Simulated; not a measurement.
# H_i (antibonding, by As) in As2Ir (P2_1/c), charge −1, part 2 of 2

One charge state (−1) of a hydrogen interstitial in As2Ir (P2_1/c), run in a cell of 24 host atoms with 1 H put in.

Plane-wave PAW DFT, PBEsol; relaxation and single points of a defect supercell at fixed charge in a uniform background.

So far: The starting structure; Geometry, PBEsol.

**2. Geometry, PBEsol (continued)**

Level of this step: plane-wave PAW DFT, PBEsol; relaxation of all atoms of a defect supercell at fixed charge in a uniform background; PAW set soft_1.

The steps of the relaxation:

| step | energy less that of the first step (eV) | largest force component (eV/Å) |
| --- | --- | --- |
| 1 | 0.0000 | 1.8542 |
| 2 | -0.5014 | 1.3437 |
| 3 | -1.0374 | 0.6252 |
| 4 | -1.1191 | 0.2473 |
| 5 | -1.1485 | 0.1165 |
| 6 | -1.1694 | 0.1906 |
| 7 | -1.0673 | 0.7530 |
| 8 | -1.1792 | 0.0575 |
| 9 | -1.1808 | 0.0249 |
| 10 | -1.1816 | 0.1050 |
| 11 | -1.1839 | 0.0600 |
| 12 | -1.1873 | 0.1040 |
| 13 | -1.1780 | 0.2735 |
| 14 | -1.1923 | 0.0802 |
| 15 | -1.1972 | 0.0954 |
| 16 | -1.1885 | 0.2190 |
| 17 | -1.1995 | 0.0450 |
| 18 | -1.1995 | 0.0405 |
| 19 | -1.2001 | 0.0069 |

Relaxation steps 7, 13, 16, 18 were tried and not accepted.

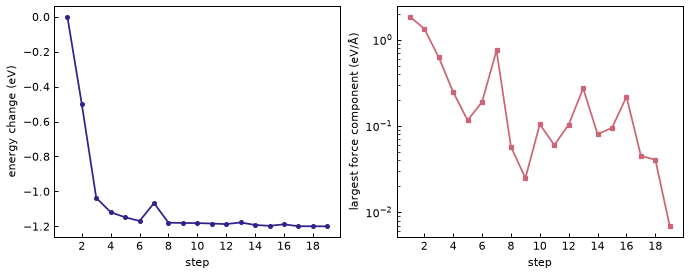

Energy and largest force along the relaxation.

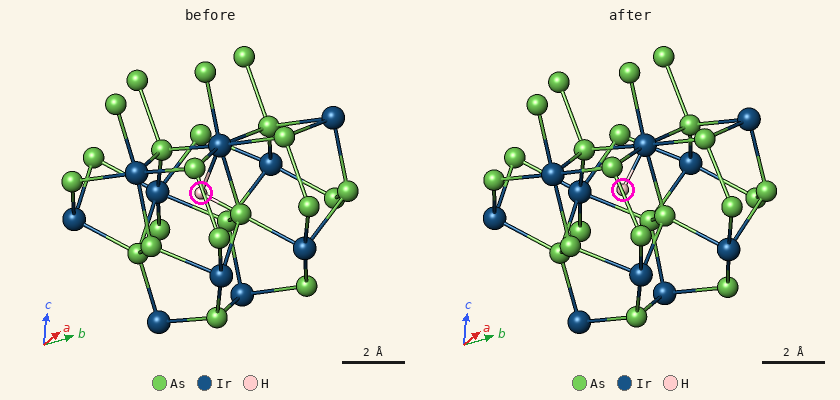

Before and after: the atoms that start within 5 Å of the centre. H25, which moves most, is ringed if it is among them.

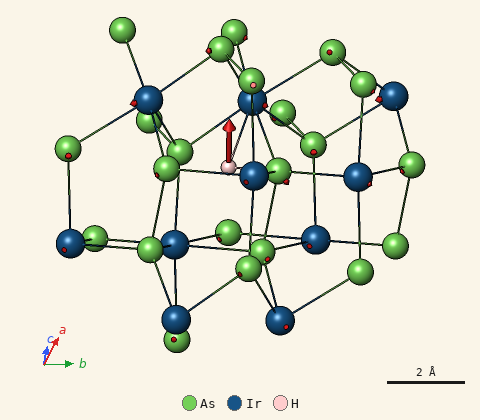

Displacements in the relaxation from the typed sites near the centre, exaggerated, the mean shift taken out; the longest in the cell stands for 1.19 Å.

The atoms that moved most (Å, from the sites as typed, ahead of the random displacement, the mean shift of all atoms taken out):

```csv
atom,dx,dy,dz,length
H25,-0.823,0.780,0.346,1.186
Ir24,-0.065,-0.026,-0.162,0.177
As13,0.068,-0.128,0.063,0.158
As16,0.020,0.015,-0.141,0.143
Ir19,0.087,-0.043,0.101,0.140
As1,0.120,-0.038,-0.035,0.131
Ir21,0.027,-0.071,0.083,0.113
As2,0.110,-0.004,-0.016,0.112
```

Final coordinates:

```xyz
25
Lattice="-2.4079 6.0766 5.6799 3.6502 0.0000 5.6603 6.0581 6.0766 -0.0196" Properties=species:S:1:pos:R:3 pbc="T T T"
As    5.0023    5.2712    4.9271
As   -1.0657    5.3046    4.9656
As    3.6934    2.2339    3.5542
As    3.6681    8.2966    3.6138
As    8.4613    6.7977    6.3562
As    2.3307    6.8335    6.3737
As    3.6989    3.7891    7.7154
As    3.7054    9.8651    7.7199
As    1.6428    2.2271    1.0563
As    5.2883    8.2882    6.6960
As    3.2587    5.2939    1.8168
As    0.8882    5.2421    7.5104
As    2.1150    3.7047    4.6831
As    5.7252    9.8865   10.2548
As    6.4821    6.8547    3.8095
As    4.0660    6.8862    9.4173
Ir    5.8558    3.0302    4.4279
Ir    5.8435    9.1062    4.4214
Ir    2.7895    6.0404    4.1100
Ir    0.3729    6.0586    9.7055
Ir    1.5252    2.9722    6.9324
Ir    1.5010    9.1122    6.8744
Ir    7.0090    6.0494    1.6098
Ir    4.5294    6.0552    7.1669
H     1.5609    5.0975    3.5772
```

The largest force component ends at 0.0069 eV/Å, within the tolerance of 0.02 eV/Å. The energy fell by 1.20 eV, counted from the randomly displaced start.

Neighbours of H25 at the end:

| atom | distance (Å) |
| --- | --- |
| Ir19 | 1.638 |
| As13 | 1.863 |
| As16 | 2.131 |
| Ir24 | 2.381 |
| As11 | 2.454 |
| As7 | 2.513 |
| Ir18 | 2.859 |
| As2 | 2.978 |

**3. Levels and charges at this geometry**

The relaxed structure is kept and the sampling changed to a 2×2×2 shifted mesh. This run also reports how far each state near the gap is spread.

The sampling is now a 2×2×2 shifted mesh.

Input file qm1.point/input.yaml:

```yaml
crystal:
  checkpoint: "../qm1.relax.run"
  host: checkpoint
total_charge: -1
basis:
  ecutwfc: 420
  xc_grid: 2
hamiltonian:
  xc: pbesol
  pseudopotentials: { kind: paw, paw: { folder: soft_1 }, xc_functional: pbe }
kpoints:
  mp_grid: { grid: [2, 2, 2], shift: [0.5, 0.5, 0.5] }
scf:
  occupations: { method: fermi_dirac, width: 0.01 }
  max_iter: 60
output:
  forces: true
  eigenvalues: true
  charged_corrections:
    epsilon: [[19.36, 0.0, -0.27], [0.0, 22.36, 0.0], [-0.27, 0.0, 19.19]]
    static_epsilon: [[26.76, 0.0, -0.14], [0.0, 29.56, 0.0], [-0.14, 0.0, 26.81]]
    defect_position: [0.32942, 0.240022, 0.380176]
  eigenstates: { localisation: true }
  populations: true
  band_densities: [{ bands: [v1, v1] }, { bands: [c1, c1] }]
  write_density: true
  write_potential: true
  volumetric_format: npy
  elf: true
checkpoint:
  read: "../qm1.relax.run"
  write: "../qm1.point.run"
  compress: false
  write_wavefunctions: false
  write_every: 100000
```

Started as:

```bash
$ dft run input.yaml --threads 8 --pin off --max-ram 15073MiB --backend cpu --events-out ev --progress --plain --runs-dir out
```

Numbers of over 12 decimals in the logs are rounded to 6 here.

Output:

```text
[...]
crystal.checkpoint: the structure is that of <dir>, a `relax` run, at its step 19: its result, under pbesol at a charge of -1 e; 25 atoms read, 0 with a starting moment; crystal.structure_sha256 for this input is
[...]
Crystal: 25 atoms, lattice volume = 417.605 Å³
Basis set: ecut = 420 eV, 8179 PW (Γ), exchange–correlation on 120×96×120 points (8 copies of the dense FFT grid, shifted against one another)
Bands: 227, of which v1, the nominal top of the filled ones, is band 189 counted from 1 (188 counted from 0)
Symmetry: 1 space group operations
[...]
k-points: 4 of 8 (time reversal used)
[...]
Stability of the state it starts from, as read at its close in the unpolarized treatment: not read negative (Ritz values of 1 − χ₀K, real part plus size of imaginary part, from 1.1 to 1.3, by its mixing steps under no symmetry)
[...]
iter 1 solved again at ethr=5.56e-5 eV; its pass at ethr=3.10e-3 eV (dr2=2.10e-1 eV) is discarded
[...]
SCF iter   8: F=-171422.003547 eV  HF=-171422.003547 eV  |F-HF|=2.33e-10  |Δ(HF+E_count)|=   4.80e-9  Δρ=1.31e-6  dr2=5.91e-9  ethr=2.65e-11  ⟨swp⟩=7.0  Hψ=5460  notcnv=0
SCF 1 converged in 8 iterations: F = -171422.003547 eV  dr2 = 5.91e-9
[...]
SCF converged after 8 iterations
Free energy (F): -171422.003547 eV
[...]
Internal energy: -171422.003547 eV  (E = F + TS)
E sigma→0 (E₀):  -171422.003547 eV
Entropy (-TS):   -0.000000 eV (-0.000 meV/atom)
Fermi energy:    15.757984 eV
[...]
--- Forces (eV/Å), atoms counted from 1 ---
  atom   1  As    -0.18888314     0.01231875    -0.21376135
  atom   2  As    -0.22470871    -0.00895778    -0.26632244
  atom   3  As    -0.10558934    -0.03934839    -0.24343260
  [... 3 atoms left out ...]
  atom   7  As     0.10849343     0.03042849     0.25394129
  [... 1 atom left out ...]
  atom   9  As    -0.11978415     0.02904452    -0.48852779
  [... 1 atom left out ...]
  atom  11  As    -0.30518182     0.05667758    -0.24364365
  [... 1 atom left out ...]
  atom  13  As     0.14953254    -0.00618170     0.45900487
  [... 4 atoms left out ...]
  atom  18  Ir    -0.21020357    -0.09913567     0.08754938
  atom  19  Ir    -0.16331099    -0.19798272    -0.06176273
  [... 2 atoms left out ...]
  atom  22  Ir     0.04644321    -0.13729119    -0.17357957
  [... 1 atom left out ...]
  atom  24  Ir    -0.05972957    -0.01590814     0.05415312
  atom  25  H      0.04439299     0.11741902    -0.06333986
  max |Σ_I F_I| component: 1.75e-6 eV/Å
[...]
F Makov-Payne    = n/a  (the rows are of the electrons' constant alone; dft place-levels tells what screens the charge)
[...]
--- Band table (eV) ---
[...]
[... further k-points left out ...]
--- Löwdin populations: 25 sites ---
  site symbol       q [e]
     0     As     15.1216
     1     As     15.1349
     2     As     15.1076
  [... 3 atoms left out ...]
     6     As     15.1407
  [... 1 atom left out ...]
     8     As     15.0936
  [... 1 atom left out ...]
    10     As     15.1427
  [... 1 atom left out ...]
    12     As     15.0476
  [... 4 atoms left out ...]
    17     Ir     16.6895
    18     Ir     16.6467
  [... 2 atoms left out ...]
    21     Ir     16.6664
  [... 1 atom left out ...]
    23     Ir     16.7044
    24      H      0.9649
  spilling = 0.004961 (of n_electrons = 378.000000)
--- Band densities, each state counted as filled ---
  window                                       electrons  max residual (eV)  cut levels
  bands: [v1, v1]                               2.000000             1.2e-9           0
  bands: [c1, c1]                               2.000000             8.0e-5           0
```

Elapsed: 14 s, on 8 threads of Arm Neoverse V2, shared host; peak memory 2 GiB.

The column dr2 measures how far the density is from self-consistency, as an energy; F and HF (Harris–Foulkes) agree once it is small.

Under PBEsol at a 2×2×2 shifted mesh the largest force component on this structure is 0.50 eV/Å, so it isn't at rest in these settings.

States next to the filling edge at the first k-point, on the run's own zero (eigenstates.tsv). The participation number counts the atoms that a state is spread over, of 25; bands count from 0.

```csv
spin,band,energy (eV),occupation,participation,largest share on,share
both,183,14.015,2.00,15.0,Ir18,0.14
both,184,14.225,2.00,17.0,As5,0.10
both,185,14.282,2.00,19.2,As2,0.09
both,186,14.405,2.00,18.6,Ir24,0.10
both,187,14.704,2.00,14.1,Ir24,0.15
both,188,15.397,2.00,16.3,Ir24,0.12
both,189,16.058,0.00,19.9,Ir20,0.09
both,190,16.082,0.00,18.2,Ir21,0.11
both,191,16.196,0.00,19.9,Ir20,0.08
both,192,16.336,0.00,17.7,As15,0.11
both,193,16.371,0.00,19.4,Ir20,0.09
```

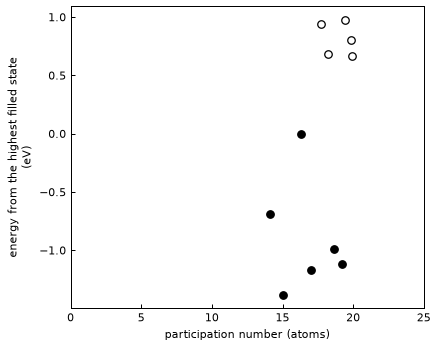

States next to the filling edge at the first k-point: energy against spread. Filled marks are occupied, open marks empty.

Under PBEsol at the first k-point of a 2×2×2 shifted mesh, the highest filled state is spread over 16 of 25 atoms, and the lowest empty one, 0.66 eV above it, is spread over 20 of 25 atoms.

Löwdin populations of the atoms near the centre, and their excess over far atoms of the same element, which can also hold differences between inequivalent host sites (the log counts sites from 0):

```
atom  distance from the centre (Å)  electrons  excess
 H25                          1.19      0.965       -
As13                          1.61     15.048  -0.062
As11                          1.92     15.143   0.033
Ir19                          1.98     16.647  -0.030
 As3                          2.48     15.108  -0.002
 As7                          2.66     15.141   0.031
Ir22                          2.84     16.666  -0.011
Ir24                          2.87     16.704   0.027
```

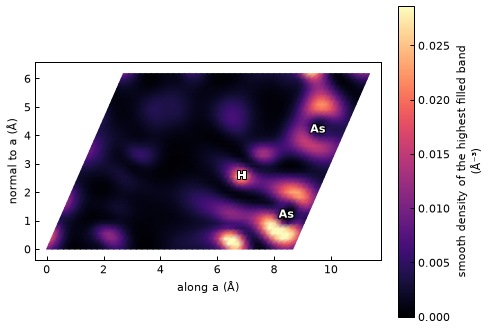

Smooth density of the highest filled band in the ab plane at fractional z = 0.380, through the centre, with atoms of As and H within 0.45 Å of it.

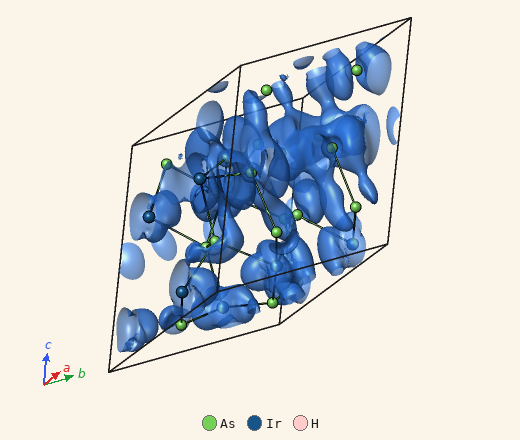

Surface of smooth density of the highest filled band = 0.0054 Å⁻³, which holds about 70 % of the integral of its size. Bonds to atoms that aren't drawn are left out. H lies hidden behind other atoms in this view.

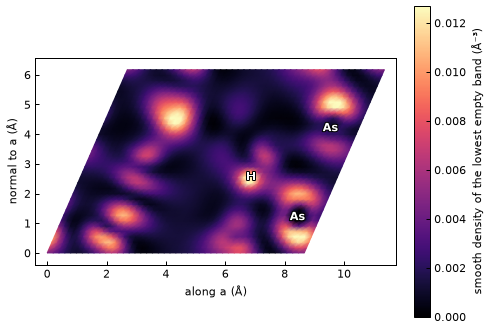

Smooth density of the lowest empty band in the ab plane at fractional z = 0.380, through the centre, with atoms of As and H within 0.45 Å of it.

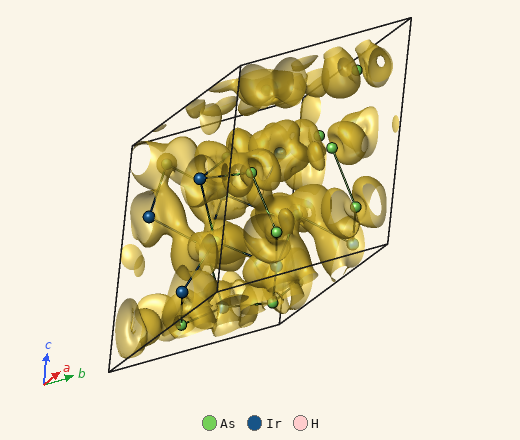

Surface of smooth density of the lowest empty band = 0.0049 Å⁻³, which holds about 70 % of the integral of its size. Bonds to atoms that aren't drawn are left out. H lies hidden behind other atoms in this view.

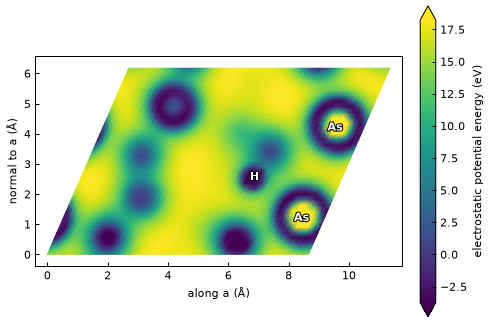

Electrostatic potential energy in the ab plane at fractional z = 0.380, through the centre, with atoms of As and H within 0.45 Å of it. With pseudopotentials it is smooth inside the atoms' cores, unlike the true potential.

**4. A series in cutoff**

Input file qm1.s0/input.yaml:

```yaml
crystal:
  checkpoint: "../qm1.relax.run"
  host: checkpoint
total_charge: -1
basis:
  ecutwfc: 250
  xc_grid: 2
hamiltonian:
  xc: pbesol
  pseudopotentials: { kind: paw, paw: { folder: soft_1 }, xc_functional: pbe }
kpoints:
  mp_grid: { grid: [2, 2, 2], shift: [0.5, 0.5, 0.5] }
scf:
  occupations: { method: fermi_dirac, width: 0.01 }
  max_iter: 60
output:
  forces: true
  eigenvalues: true
  charged_corrections:
    epsilon: [[19.36, 0.0, -0.27], [0.0, 22.36, 0.0], [-0.27, 0.0, 19.19]]
    static_epsilon: [[26.76, 0.0, -0.14], [0.0, 29.56, 0.0], [-0.14, 0.0, 26.81]]
    defect_position: [0.32942, 0.240022, 0.380176]
checkpoint:
  write: "../qm1.s0.run"
  compress: false
  write_wavefunctions: false
  write_every: 100000
```

Single points on the same structure, on Arm Neoverse V2, shared host:

```
setting  threads  energy less the last (eV)  largest force (eV/Å)  SCF cycles   time  peak memory (GiB)
    250        8                    18.9893                 0.598           9  6.3 s                1.1
    350        8                     0.1778                 0.501           9  9.6 s                1.6
    460        8                     0.0175                 0.501           9   14 s                2.2
    520        8                     0.0085                 0.501           9   16 s                2.6
    600        8                     0.0036                 0.501           9   21 s                3.1
    800        8                     0.0000                 0.501           9   32 s                4.3
```

From the caveats of place-levels on the PBEsol run of this state at a 2×2×2 shifted mesh, each cut to its opening words:

- charge −1: it parts from the run at its places by a charge that spreads by about 2.5 Å along one vector (1 Å or more is wide), by its potential at epsilon [[19.36, 0, [...]
- charge −1: the host's ions (past the first shell or, of a walk that freed a part, those that it held) aren't shown at rest: they stand up to 0.177 Å off their sites, 0.74 [...]

**5. Results**

| Property | Result |
| --- | --- |
| charge | −1 |
| total moment | none, the run has no spin polarisation |
| energy gained in the first finished relaxation of this state as set up | 1.20 eV, from the start as set up |
| largest displacement from the places given at the start | 1.19 Å |
| neighbours of H25 | Ir 1.64, As 1.86, As 2.13, Ir 2.38, As 2.45, As 2.51 Å |
| highest filled state at the first k-point | spread over 16 of 25 atoms |
| lowest empty state at the first k-point | 0.66 eV above it, spread over 20 of 25 atoms |

At charge −1 the cell relaxes by 1.20 eV from its start (a figure that depends in part on that start) in its first finished relaxation; after the last one (PBEsol) atoms stand up to 1.19 Å from the places given at the start; at the first k-point the highest filled state is spread over 16 of 25 atoms and the lowest empty one lies 0.66 eV above it. place-levels (PBEsol) holds charge −1 at 0 μB (lowest) and 2 μB (0.29 eV over the lowest), and puts (0/−1) at 0.73 eV (no change of the lowest state) above the valence top, with a gap of 0.76 eV. The energy fell by 1.200 eV from the randomly displaced start; against the sites as typed, H25 ends farthest off, by 1.19 Å, once the mean shift is taken out. H25 ends 1.19 Å from where it was put, so the defect's name tells the start alone. Against a neutral run at the same places, place-levels reads the difference in charge as wide (2.50 Å where it is widest against the cell, wide from 1.02 Å); the carrier so read can be that of either run. Limits: the images are only 6.7 Å apart; PBEsol makes the gap too small and tends to spread out bound carriers; spin–orbit coupling, which can matter with heavy atoms, is left out; force components of up to 0.50 eV/Å remain in a run at the final settings.

[Logs are printed without paths, hosts, clocks, repeated set-up lines and the standing remarks that a program may print on its own settings, such as how far it seeks lower states.]

[Hosts, paths, dates, database ids (printed as entryN), source tags and the programs' standing remarks are cut or masked in the printed files.]

[A defect's name tells the site on which it was built; relaxed atoms can leave that site.]

[For some hosts the program warned that the k-mesh of the response run may be too coarse for force constants and the static dielectric constant; such warnings are not shown here.]
